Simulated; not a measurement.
## Single-point calculation, with input and output: GaSb (part 1 of 2)

System: GaSb (slab, 16 atoms in the cell).
Method: DFT PBE, scalar-relativistic, plane waves, PAW, no spin polarisation.

The structure derives from an entry of the Crystallography Open Database. It belongs to a series of runs on one base structure; here: the slab at its places in the relaxed adsorbed structure. Figures and captions count atoms from 1; the log counts them from 0 in places.

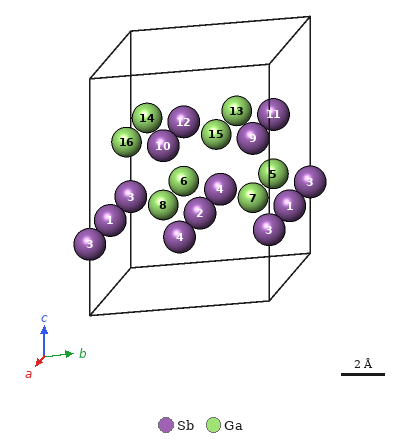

Fig. 1: The structure (spheres-only view of the cell of the calculation, with the vacuum cut short, seen slightly off an axis; atoms are numbered from 1 in the order of the input).

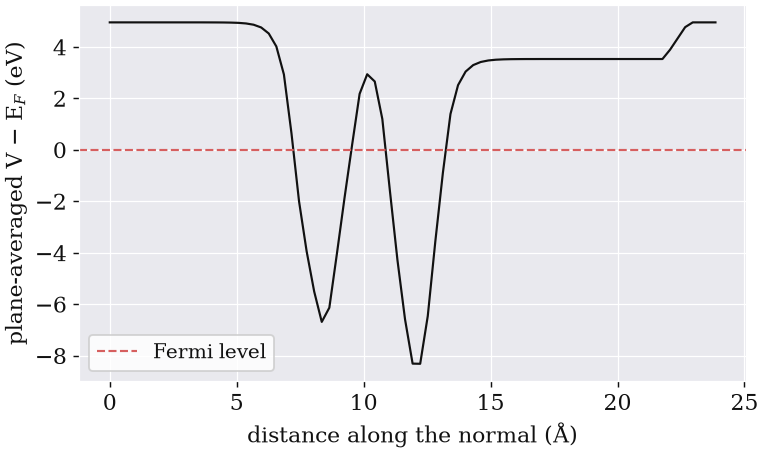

Fig. 2: Plane average of the electrostatic potential energy of an electron across the cell, from the Fermi level. The vacuum level lies 3.53 eV above the Fermi level on the upper side and 4.96 eV on the lower.

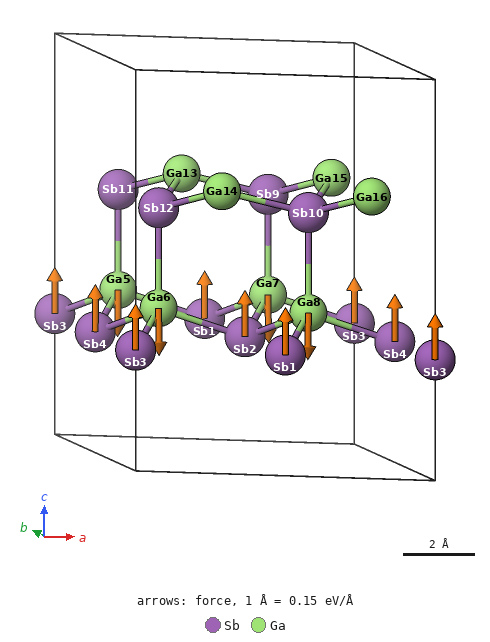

Fig. 3: Forces on the atoms as orange arrows (ball-and-stick view of the cell of the calculation, with the vacuum cut short, seen slightly off an axis; atoms are numbered from 1 in the order of the input); the smallest are left out. The largest act on Ga7 (0.21 eV/Å); Sb1 (0.21 eV/Å); Ga6 (0.21 eV/Å); Sb4 (0.21 eV/Å), among others. The geometry is not a stationary point of this energy.

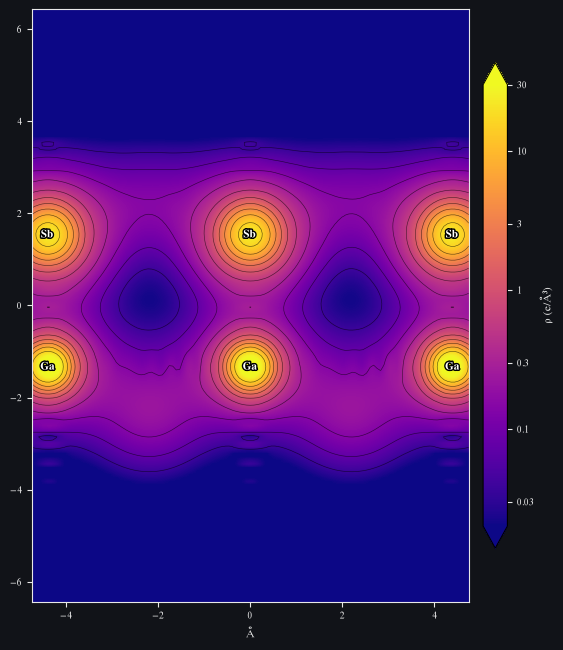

Fig. 4: Valence pseudo-density on the (100) plane of the calculation cell, a cut from vacuum to vacuum. Atoms in the plane: Ga and Sb. Ga–Sb (2.87 Å): ρ at the midpoint is about 0.26 e/Å³. The density dies away to nearly zero in the vacuum. Core electrons are frozen (PAW), so the fields are smoothed inside the atomic spheres.

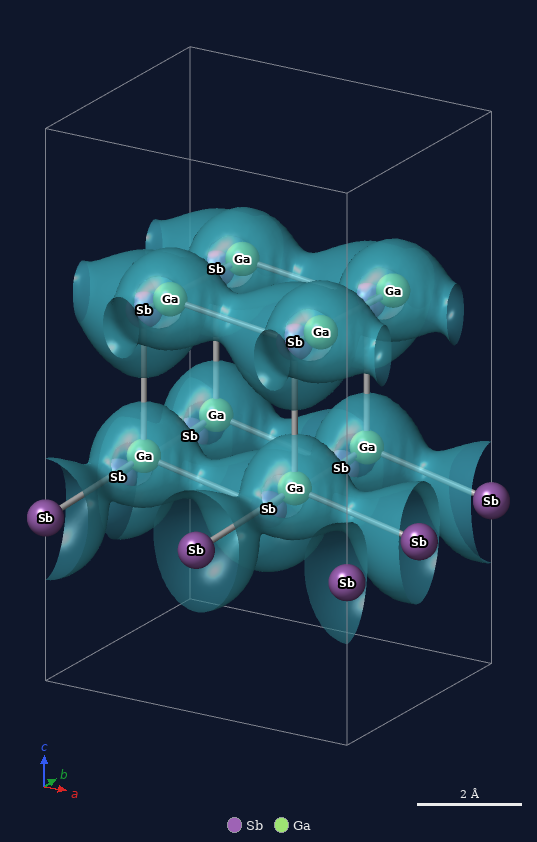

Fig. 5: Isosurface of the valence electron density at 0.3 e/Å³ (cyan), seen slightly off an axis. Sticks mark near contacts. At this value the density is joined into sheets; it holds about 85 % of the electrons treated as valence (semicore included). It is pinched off along the Ga–Sb (2.87 Å) contacts. On the grid the lowest density along these lines, outside the cores, is 0.41 e/Å³ (Ga–Sb, 2.63 Å), 0.38 e/Å³ (Ga–Sb, 2.69 Å) and 0.26 e/Å³ (Ga–Sb, 2.87 Å).

The input and output of the run follow.

**Input**
```yaml
crystal:
  lattice:
    - [8.7876985899, 0.0, 0.0]
    - [-4.3938492949, 7.6103702196, 0.0]
    - [0.0, 0.0, 24.156953658]
  atoms:
    - { symbol: Sb, position: [0.5, 0.0, 0.3311675849] }
    - { symbol: Sb, position: [0.5, 0.5, 0.3311675849] }
    - { symbol: Sb, position: [0.0, 0.0, 0.3311675849] }
    - { symbol: Sb, position: [0.0, 0.5, 0.3311675849] }
    - { symbol: Ga, position: [0.1666666667, 0.8333333333, 0.368295227] }
    - { symbol: Ga, position: [0.1666666667, 0.3333333333, 0.368295227] }
    - { symbol: Ga, position: [0.6666666667, 0.8333333333, 0.368295227] }
    - { symbol: Ga, position: [0.6666666667, 0.3333333333, 0.368295227] }
    - { symbol: Sb, position: [0.6670154797, 0.833289671, 0.4870436729] }
    - { symbol: Sb, position: [0.6668309322, 0.3335050106, 0.4871300669] }
    - { symbol: Sb, position: [0.1666479685, 0.8335722988, 0.4871224715] }
    - { symbol: Sb, position: [0.1670027486, 0.3334143414, 0.4870866241] }
    - { symbol: Ga, position: [0.3336193793, 0.6669222707, 0.5151308789] }
    - { symbol: Ga, position: [0.333574097, 0.1668686423, 0.5156792347] }
    - { symbol: Ga, position: [0.8334233913, 0.6667013972, 0.5157476336] }
    - { symbol: Ga, position: [0.8335735458, 0.1666336806, 0.5151441916] }
basis:
  ecutwfc: 420
kpoints:
  mp_grid: { grid: [3, 3, 1] }
hamiltonian:
  xc: pbe
scf:
  occupations: { method: gaussian, width: 0.1 }
output:
  forces: true
  eigenvalues: true
  write_density: true
  volumetric_format: npy
efield:
  axis: 3
  dipole_correction: true
  ramp_width: 0.04
```

Run as:
```bash
dft run input.yaml --threads 4 --pin off --max-ram 10240MiB --backend cpu --events-out ev --progress --plain --runs-dir out
```

**Log**
```
Engine: dft, aarch64-unknown-linux-gnu
Pseudopotentials: kind: paw
Pseudopotential: Sb, paw, valence charge 15, recommended cutoff 420 eV (normal), Sb.paw
Pseudopotential: Ga, paw, valence charge 13, recommended cutoff 420 eV (normal), Ga.paw
Functional definition: PBE
  parameter kappa = 0.804
  parameter beta = 0.06672455060314922
  exchange = pbe_x(kappa = kappa, mu = beta*pi^2/3)
  correlation = pbe_c(beta = beta)
Crystal: 16 atoms, lattice volume = 1615.560 Å³
Basis set: ecut = 420 eV, 31587 PW (Γ), exchange–correlation on 120×120×324 points (8 copies of the dense FFT grid, shifted against one another)
Bands: 135, of which v1, the nominal top of the filled ones, is band 112 counted from 1 (111 counted from 0)
Symmetry: 1 space group operations
Space group: P1 (ITA 1), of the structure as read, at distance tolerance 1.2e-4 Å
k-points: 5 of 9 (time reversal used)
Non-local potential: Sb, projectors of the file, l = 0: 2, l = 1: 2, l = 2: 2, l = 3: 2
Non-local potential: Ga, projectors of the file, l = 0: 2, l = 1: 2, l = 2: 3, l = 3: 1
PAW form: soft (Blöchl's): semilocal exchange-correlation on the pseudo side does not see the compensation charge
PAW one-centre angular grid: Sb, 590 points (default); XC on 64 Gauss nodes
PAW one-centre angular grid: Ga, 590 points (default); XC on 64 Gauss nodes
Initial density: superposition of atomic densities (neutral atoms: chi_scale 0, normalization atom), corrected by the library's trained network
Initial wavefunctions: pseudopotential atomic-orbital guess
Functional: x = pbe(κ = 0.804, μ = 0.2195149727645171), c = pbe(β = 0.06672455060314922)
SCF iter   1: F=—  HF=-82137.822693 eV  |F-HF|=—  |Δ(HF+E_count)|=         —  Δρ=2.13e-3  dr2=1.23e0  ethr=1.77e-3  p=0.380 e·Å  D=4.26e-2 V/Å  ΔV_dip=-1.03 eV  dr2_dipole=3.80e-1  V_vac-E_F(+/−)=3.95/4.97 eV  ⟨swp⟩=7.2  Hψ=2701  notcnv=0  defer=5
efield: sawtooth ramp at fractional position 0.9035 (placed from the atoms, in the widest stretch of the axis that holds none; the zero of the levels goes with the place), width 0.0400; the density the first Hamiltonian is built on has a dipole p = 0.380 e·Å; the dipole correction subtracts the counter field D = 4.26e-2 V/Å, which shifts the + side's vacuum level by -1.03 eV against the − side's; the planar-averaged density in the ramp window peaks in size at 3.9e-6 e/Å³
preconditioner: auto → LDOS  [metal: Δε(μ)=0.095 eV  Ē_g=13.080 eV  σ=0.100 eV  W_gap=0.48  n_scr=212 (ndim 8)  ℏωp=11.1 eV  f_vac=0.660  D(μ)=2.76/eV (n_scr^D=4)  β→1.0]
SCF iter   2: F=—  HF=-82137.855003 eV  |F-HF|=—  |Δ(HF+E_count)|=   3.23e-2  Δρ=2.95e-3  dr2=1.97e0  ethr=5.48e-4  p=0.721 e·Å  D=8.07e-2 V/Å  ΔV_dip=-1.95 eV  dr2_dipole=7.18e-1  V_vac-E_F(+/−)=3.28/5.23 eV  ⟨swp⟩=2.4  Hψ=845  notcnv=0  defer=81
SCF iter   3: F=—  HF=-82137.722556 eV  |F-HF|=—  |Δ(HF+E_count)|=   1.32e-1  Δρ=5.14e-4  dr2=1.19e-2  ethr=5.48e-4  p=0.540 e·Å  D=6.05e-2 V/Å  ΔV_dip=-1.46 eV  dr2_dipole=3.43e-3  V_vac-E_F(+/−)=3.52/4.99 eV  ⟨swp⟩=2.0  Hψ=685  notcnv=0  defer=81
SCF iter   4: F=—  HF=-82137.723066 eV  |F-HF|=—  |Δ(HF+E_count)|=   5.10e-4  Δρ=1.33e-4  dr2=3.12e-4  ethr=5.30e-6  p=0.525 e·Å  D=5.88e-2 V/Å  ΔV_dip=-1.42 eV  dr2_dipole=3.35e-8  V_vac-E_F(+/−)=3.54/4.96 eV  ⟨swp⟩=2.0  Hψ=938  notcnv=0  defer=75
SCF iter   5: F=—  HF=-82137.723125 eV  |F-HF|=—  |Δ(HF+E_count)|=   5.89e-5  Δρ=6.54e-5  dr2=6.95e-5  ethr=1.39e-7  p=0.526 e·Å  D=5.89e-2 V/Å  ΔV_dip=-1.42 eV  dr2_dipole=2.58e-6  V_vac-E_F(+/−)=3.53/4.96 eV  ⟨swp⟩=2.0  Hψ=1159  notcnv=0  defer=75
SCF iter   6: F=—  HF=-82137.723425 eV  |F-HF|=—  |Δ(HF+E_count)|=   3.00e-4  Δρ=2.09e-5  dr2=1.36e-5  ethr=3.10e-8  p=0.526 e·Å  D=5.90e-2 V/Å  ΔV_dip=-1.42 eV  dr2_dipole=1.95e-6  V_vac-E_F(+/−)=3.53/4.96 eV  ⟨swp⟩=2.0  Hψ=1009  notcnv=0  defer=75
SCF iter   7: F=—  HF=-82137.723433 eV  |F-HF|=—  |Δ(HF+E_count)|=   8.30e-6  Δρ=7.01e-6  dr2=1.34e-6  ethr=6.09e-9  p=0.526 e·Å  D=5.89e-2 V/Å  ΔV_dip=-1.42 eV  dr2_dipole=1.52e-7  V_vac-E_F(+/−)=3.53/4.96 eV  ⟨swp⟩=2.0  Hψ=859  notcnv=0  defer=75
SCF iter   8: F=—  HF=-82137.723435 eV  |F-HF|=—  |Δ(HF+E_count)|=   2.18e-6  Δρ=2.14e-6  dr2=1.30e-7  ethr=5.98e-10  p=0.526 e·Å  D=5.89e-2 V/Å  ΔV_dip=-1.42 eV  dr2_dipole=2.04e-8  V_vac-E_F(+/−)=3.53/4.96 eV  ⟨swp⟩=3.0  Hψ=1158  notcnv=0  defer=75
SCF iter   9: F=-82137.723436 eV  HF=-82137.723436 eV  |F-HF|=5.56e-8  |Δ(HF+E_count)|=   1.79e-7  Δρ=5.59e-7  dr2=7.80e-9  ethr=4.46e-11  p=0.526 e·Å  D=5.89e-2 V/Å  ΔV_dip=-1.42 eV  dr2_dipole=2.01e-11  V_vac-E_F(+/−)=3.53/4.96 eV  ⟨swp⟩=15.8  Hψ=3398  notcnv=0
SCF 1 converged in 9 iterations: F = -82137.723436 eV  dr2 = 7.80e-9
  greatest PAW one-centre occupation: 0.995 electrons in one spin orbital (limit 2), on the Sb atom at site 8 (counted from 0), in its partial waves of l = 2
SCF converged after 9 iterations
Free energy (F): -82137.723436 eV
Harris-Foulkes:  -82137.723436 eV  (|F-HF|=5.56e-8)
Internal energy: -82137.709792 eV  (E = F + TS)
E sigma→0 (E₀):  -82137.716614 eV
Entropy (-TS):   -0.013644 eV (-0.853 meV/atom)
Fermi energy:    -0.851780 eV
Dipole field:    D = 0.058937 V/Å  (p = 0.526195 e·Å, saw-weighted, corrected)
Work function:   Φ+ = 3.5340 eV   Φ− = 4.9578 eV
Levels:          The Fermi level and band energies are counted from a zero that moves with the ramp; work functions are not
--- Per-component energies (eV) ---
  E_band       = -3986.588005
  E_kinetic    = 2567.718490
  E_local      = -175078.880370  (includes V_loc(G=0)·N_el)
  E_nonlocal   = 6284.728700
  E_hartree    = 85343.417805
  E_xc         = -1651.319262
  E_vxc        = -1220.242855  (∫ρ·V_xc dr)
  E_paw        = -52501.689749  (= ΣΔE_a)
  E_vpaw       = -7226.481744  (= ΣTr[D̂ρ^β])
  E_aug_tail   = -0.000956  (compensation charges beyond the density's cutoff)
  E_efield     = 0.015506  (sawtooth field / dipole correction)
  E_vefield    = -0.246288  (∫n·V_field dr)
  E_ewald      = 52898.300042
  E_smearing   = -0.013644  (= −TS)
  E_closure    = 0.000000  (closes the sum)
  Σ components = -82137.723436   (vs F -82137.723436, Δ=0.00e0)
```

The PBE single point behind this (16 atoms in its input) took 43 s on 4 threads of Arm Neoverse V1, with a peak memory of 3.8 GiB. The host was shared, and the program was a development build.
